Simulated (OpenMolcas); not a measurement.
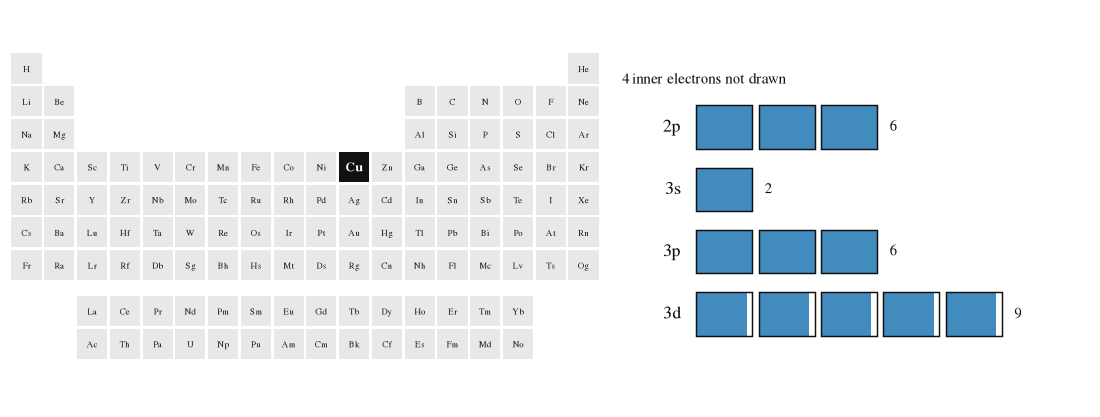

*Left, the place of copper in the periodic table; right, the outer shells of the leading configuration of the lowest level: a box for each of the 2l + 1 orbitals, shaded by the share of the shell that is filled, with the electron count at the right.*

## Multiconfigurational calculation, with input and output: Cu²⁺

- system: Cu²⁺, among 5 point charges of −1.5 e at 2.01 Å, square pyramid (C4v), axial distortion 1.18, whose field is part of the energies.
- method: state-averaged SS-CASPT2, IPEA shift 0.25, imaginary shift 0.1 hartree, closed shells 3s 3p correlated, active space 9 electrons in the shell 3d, basis ANO-RCC-VDZP, DKH2 scalar Hamiltonian, spin-orbit coupling by RASSI with atomic mean-field integrals (OpenMolcas)

**The input**
```
&GATEWAY
Coord
1

Cu 0.0 0.0 0.0
Basis=ANO-RCC-VDZP
Group=NoSym
NoMove
AngMom=0.0 0.0 0.0
AMFI
XField
5 Angstrom 0
2.010000 0.000000 0.000000 -1.500000
0.000000 2.010000 0.000000 -1.500000
-2.010000 0.000000 0.000000 -1.500000
0.000000 -2.010000 0.000000 -1.500000
0.000000 0.000000 2.371800 -1.500000
&SEWARD
&RASSCF
FileOrb=start.orb
Symmetry=1
Spin=2
nActEl=9 0 0
Inactive=9
Ras2=5
CIRoot=5 5 1
SDav=5
CIMx=300
Iter=120 100
PrWF=0.3
OrbListing=Nothing
MaxOrb=0
>>> COPY $Project.JobIph JOB001
&RASSI
NrOfJobIphs=1 5
1 2 3 4 5
IphNames
JOB001
EJob
SpinOrbit
DIPRint=1.0
SOCoupling=1000.0
Subsets=2
Property=9
'ANGMOM' 1 'ANGMOM' 2 'ANGMOM' 3 'MLTPL  1' 1 'MLTPL  1' 2 'MLTPL  1' 3
'AMFI' 1 'AMFI' 2 'AMFI' 3
SOProperty=3
'ANGMOM' 1 'ANGMOM' 2 'ANGMOM' 3
>>> COPY JOB001 $Project.JobIph
&CASPT2
Multistate=5 1 2 3 4 5
NoMult
Frozen=5
IPEA=0.25
Imaginary=0.1
MaxIter=60
WThr=0.0 0.3 0.05
PrWF=0.5
NoMix
```

The file start.orb holds starting orbitals from an earlier step. A driver script formed the levels outside the program, from RASSI's spin-orbit matrix and the CASPT2 energies (for multi-state variants, the effective Hamiltonian), averaged over the components of each term or state. The log and the time are those of the CASPT2 step.

Hardware: 1 thread of Arm Neoverse V2, 24 GiB of memory available, shared host.

Launched with:
```bash
OMP_NUM_THREADS=1 MOLCAS_MEM=1689 MOLCAS_PROJECT=a pymolcas a.inp > a.log  # once for each step of the input, in one work folder
```

**Output (extracts)**
```
--- CASPT2 ---
Orbital specifications:
      -----------------------

      Symmetry species                           1
                                                 a
      Frozen orbitals                            5
      Inactive orbitals                          4
      Active orbitals                            5
      Secondary orbitals                        20
      Deleted orbitals                           0
      Number of basis functions                 34
Type of calculation                        SS-CASPT2
      Fock operator                              state-specific
      IPEA shift                                 0.25
      Real shift                                 0.00
      Imaginary shift                            0.10
      The input orbitals will be transformed to quasi-canonical
Reference energy:       -1656.0712145525
      E2 (Non-variational):      -0.5311760041
      Shift correction:          -0.0001292727
      E2 (Variational):          -0.5313052768
      Total energy:           -1656.6025198293
      Residual norm:              0.0000000642
      Reference weight:           0.93022
      Contributions to the CASPT2 correlation energy
      Active & Virtual Only:         -0.3059950526
      One Inactive Excited:          -0.1757019024
      Two Inactive Excited:          -0.0494790491
Reference energy:       -1656.0598215735
      E2 (Non-variational):      -0.5290974200
      Shift correction:          -0.0001282316
      E2 (Variational):          -0.5292256516
      Total energy:           -1656.5890472251
      Residual norm:              0.0000001055
      Reference weight:           0.93063
      Contributions to the CASPT2 correlation energy
      Active & Virtual Only:         -0.3044760531
      One Inactive Excited:          -0.1751808241
      Two Inactive Excited:          -0.0494405429
::    CASPT2 Root  1     Total energy:  -1656.60251983
::    CASPT2 Root  2     Total energy:  -1656.58904723
::    CASPT2 Root  3     Total energy:  -1656.56840489
::    CASPT2 Root  4     Total energy:  -1656.56840489
::    CASPT2 Root  5     Total energy:  -1656.56207971
```

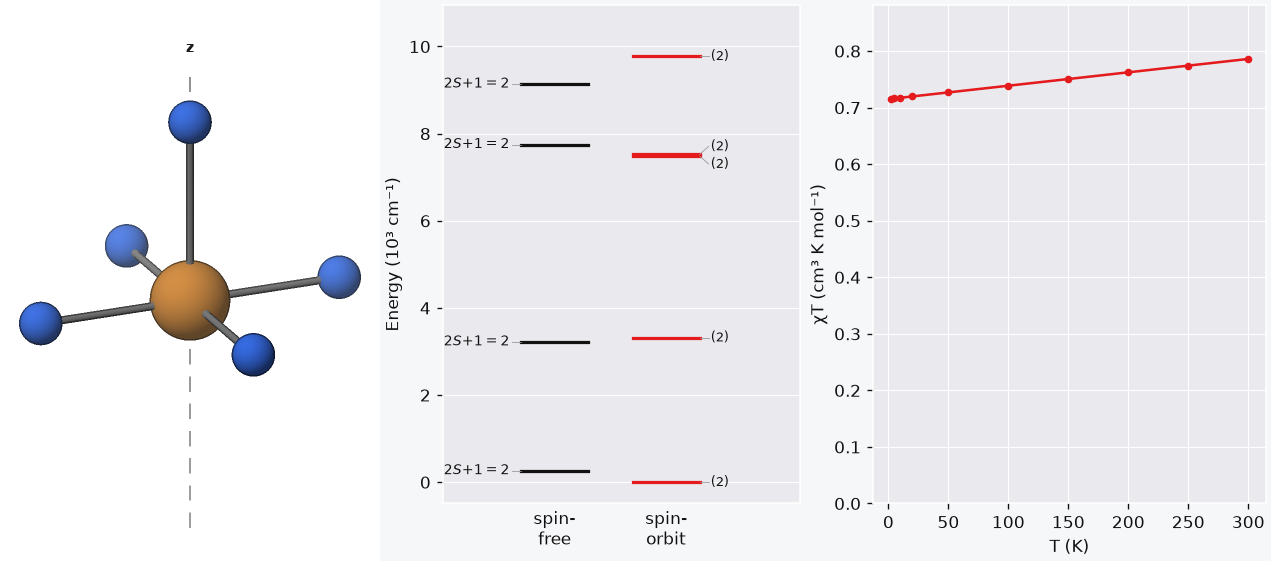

*Cu²⁺ (3d⁹) among 5 point charges of −1.5 e at 2.01 Å, arranged as: square pyramid (C4v), axial distortion 1.18, with its levels and susceptibility. Labels give the representation in O, Td, D4 or D3 as the site allows (double group for half-integer spin) where it could be assigned and, in brackets, the degeneracy; spin-free states, where drawn, share the zero of the spin-orbit levels. Powder susceptibility by Van Vleck's formula.*

The ground level is a Kramers doublet, 100 % from states of spin multiplicity 2. Its principal g values are 1.95, 1.95 and 3.90. The next level lies at 3,320 cm⁻¹. χT is 0.715 cm³ K mol⁻¹ at 2 K and 0.786 at 300 K, an effective moment of 2.51 μB.

**Results in brief**

| quantity | value |
| --- | --- |
| outcome | converged |
| energy of the lowest spin-free term | −1656.60252 hartree |
| energy of the lowest spin-orbit level | −1656.60370 hartree |
| CASPT2 correlation energy | −0.5313 hartree |
| largest spread among components of a term | 0.0 cm⁻¹ |
| lowest reference weight | 0.930 |
| wall time | 0.52 s |

**Remarks**

Caveats: point charges lack covalency, field too small at true ligand charges.
